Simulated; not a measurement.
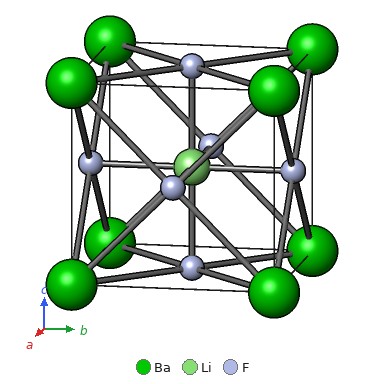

System: BaLiF₃, space group Pm-3m (No. 221). The picture shows the cell.

Structure:
```yaml
crystal:
  lattice:
    - [3.98108, 0.00000, 0.00000]
    - [0.00000, 3.98108, 0.00000]
    - [0.00000, 0.00000, 3.98108]
  atoms:
    - { symbol: Ba, position: [0.00000, 0.00000, 0.00000] }
    - { symbol: Li, position: [0.50000, 0.50000, 0.50000] }
    - { symbol: F, position: [0.00000, 0.50000, 0.50000] }
    - { symbol: F, position: [0.50000, 0.50000, 0.00000] }
    - { symbol: F, position: [0.50000, 0.00000, 0.50000] }
```

Computed with an electronic-structure code: Born effective charges by linear response at the zone centre, in units of the proton charge, Cartesian axes of the given cell; DFT, r2SCAN, plane waves, PAW. Level: r2SCAN, no spin polarisation.

```tsv
setting	value
periodic directions	3
potentials	PAW
wave cutoff	500 eV
k mesh	6×6×6
```

What does the calculation give for the mean Born effective charge of each atom? The cases: Ba; Li; F 1; F 2; F 3.

The largest in size is that of Ba, 2.73 e, and the charges add up to 0.00 e. F 1, F 2 and F 3 are equally anisotropic; for F 1: its diagonal components run from −1.37 to −1.03 e.

```json
{"atom": "Ba", "mean Born effective charge (e)": "2.73", "Born charge xx (e)": "2.729", "Born charge zz (e)": "2.729"}
{"atom": "Li", "mean Born effective charge (e)": "1.05", "Born charge xx (e)": "1.049", "Born charge zz (e)": "1.049"}
{"atom": "F 1", "mean Born effective charge (e)": "-1.26", "Born charge xx (e)": "-1.032", "Born charge zz (e)": "-1.373"}
{"atom": "F 2", "mean Born effective charge (e)": "-1.26", "Born charge xx (e)": "-1.373", "Born charge zz (e)": "-1.032"}
{"atom": "F 3", "mean Born effective charge (e)": "-1.26", "Born charge xx (e)": "-1.373", "Born charge zz (e)": "-1.373"}
```

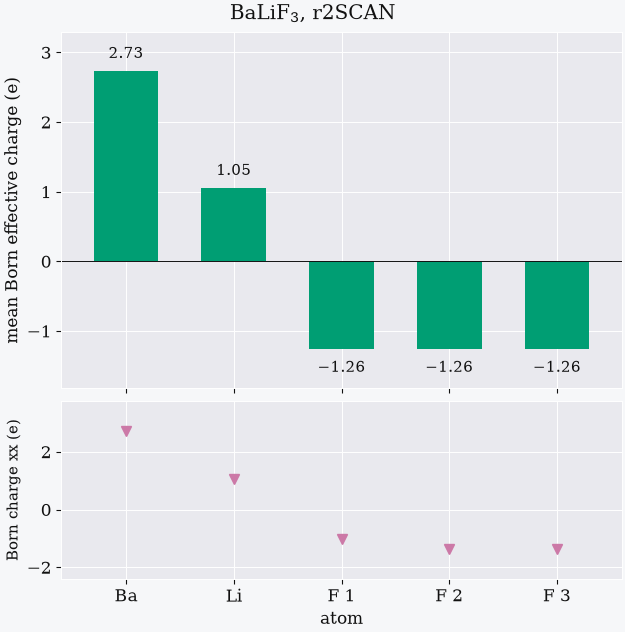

Run time: the run behind this (5 atoms in its input) took 16 s (wall time) on 2 threads of AMD EPYC 7R13 (Zen 3), with a peak memory of 0.97 GiB. Launch command: `dft run input.yaml --threads 2 --pin off --max-ram 29491MiB --backend cpu --events-out ev --progress --plain --runs-dir out`. The host was shared with other jobs. The program was a development build.
